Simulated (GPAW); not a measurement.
Consider ZnGeP2 (I-42d).

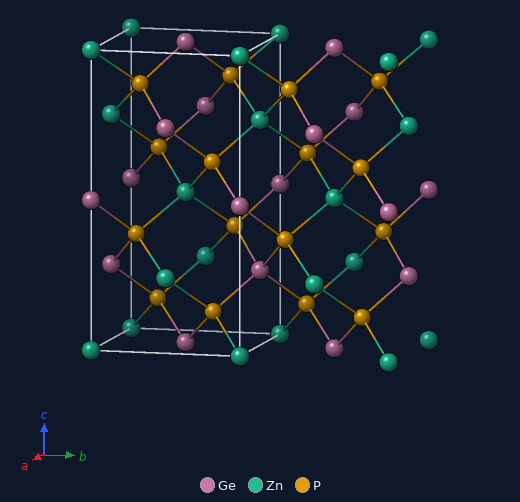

The structure (germanium pink, zinc teal, phosphorus orange). Bonds to atoms that aren't drawn are left out. 1×2×1 conventional cells are drawn. Some periodic images of atoms are drawn too.

```
Ge Zn P
1.0
    -2.73000    2.73000    5.38000
     2.73000   -2.73000    5.38000
     2.73000    2.73000   -5.38000
Ge Zn P
2 2 4
Cartesian
  2.7300 0.0000 2.6900
  0.0000 0.0000 5.3800
  0.0000 2.7300 2.6900
  0.0000 0.0000 0.0000
  1.3650 -1.2886 4.0350
  1.2886 1.3650 6.7250
  1.3650 4.0186 -1.3450
  1.4414 1.3650 1.3450
```

Absorber: atom 5, with 2 Ge at 2.31 Å and 2 Zn at 2.40 Å (distorted tetrahedral, site symmetry 2). Method: GPAW, LDA, full core hole (charged cell), 16-atom cell with 6.6 Å between holes, 3×3×2 k points, dipole transitions, Gaussian full width 0.9 eV up to 4 eV, rising linearly to 3.5 eV at 25 eV.

The database entry behind the starting cell differs from later determinations by our own check (c about 0.5 % long), so it need not match the best structure at ambient conditions.

**Question.** Where do the maxima of the P K edge fall?

Main maxima up to 24 eV above the zero (height): 1.0 eV (1.77), 3.7 eV (2.00), 6.7 eV (1.21), 9.7 eV (1.07) and 14.0 eV (0.83). A K edge sees empty p states on the absorber. The total-energy difference plus the lowest empty eigenvalue puts the zero at 2146.78 eV. One term is added: -15.84 eV, since the hole is spin-paired here and a spin-polarised one costs that much less in the free atom (computed apart). The photon energy is then 2130.94 eV. The functional and the charged cell's background leave an error in such absolute values: in the free atom LDA prices this hole 8.5 eV below PBE (computed apart), and PBE is itself good to a few eV.

The P K spectrum (energy from the lowest empty level; intensity scaled to a mean of 1 over the first 20 eV; polarised curves are means over the symmetry-equivalent atoms):

```tsv
E (eV)	isotropic	ε ⊥ c	ε ∥ c
-2.0	0.00	0.00	0.00
-0.5	0.02	0.02	0.02
1.0	1.77	1.74	1.82
2.5	1.05	1.05	1.06
4.0	1.86	1.84	1.91
5.5	1.04	1.09	0.94
7.0	1.18	1.13	1.29
8.5	0.89	0.89	0.90
10.0	1.04	1.04	1.04
11.5	0.80	0.83	0.72
13.0	0.79	0.76	0.86
14.5	0.82	0.79	0.87
16.0	0.82	0.86	0.75
17.5	0.78	0.79	0.76
19.0	0.67	0.68	0.67
20.5	0.67	0.65	0.70
22.0	0.63	0.61	0.68
23.5	0.63	0.62	0.63
25.0	0.75	0.76	0.71
26.5	0.92	0.94	0.88
28.0	0.97	0.97	0.95
29.5	0.86	0.85	0.88
```

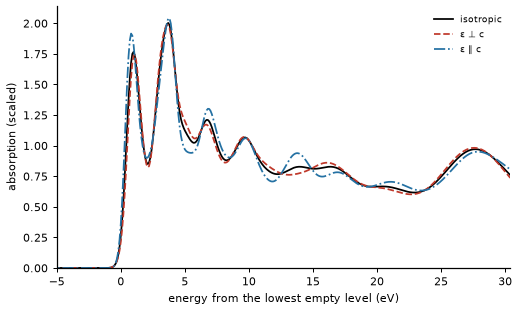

The P K edge.

The mesh is coarse (0.41 Å⁻¹ between points), so small maxima may be mesh ripples. The structure is a published determination, not relaxed.

Run times and hardware (GPAW, LDA, ZnGeP2, cutoff 430 eV), all on 4 MPI ranks of Arm Neoverse V2, shared host:

| run | atoms | k-mesh | spectrum's k-mesh | empty bands | core hole | wall time |
| --- | --- | --- | --- | --- | --- | --- |
| SCF | 8 | 5×5×5 | – | – | – | 34 s |
| core-level spectrum | 16 | 2×2×2 | 3×3×2 | 193 | FCH | 2.5 min |

[Banner, clock and machine lines of the logs are left out without a mark of their own.]

[Logs are printed without paths, hosts, clocks, repeated set-up lines and the standing remarks that a program may print on its own settings, such as how far it seeks lower states.]

[Hosts, paths, dates, database ids (printed as entryN), source tags and the programs' standing remarks are cut or masked in the printed files.]

[Lists of maxima count a maximum above −3 eV only where it reaches 4 % of the highest in the window and stands out from its surroundings by 2 % of it (1.5 % where it reaches 55 %); shoulders and weaker maxima are passed over, and of the rest the first, up to two pre-edge ones and the few strongest are named.]
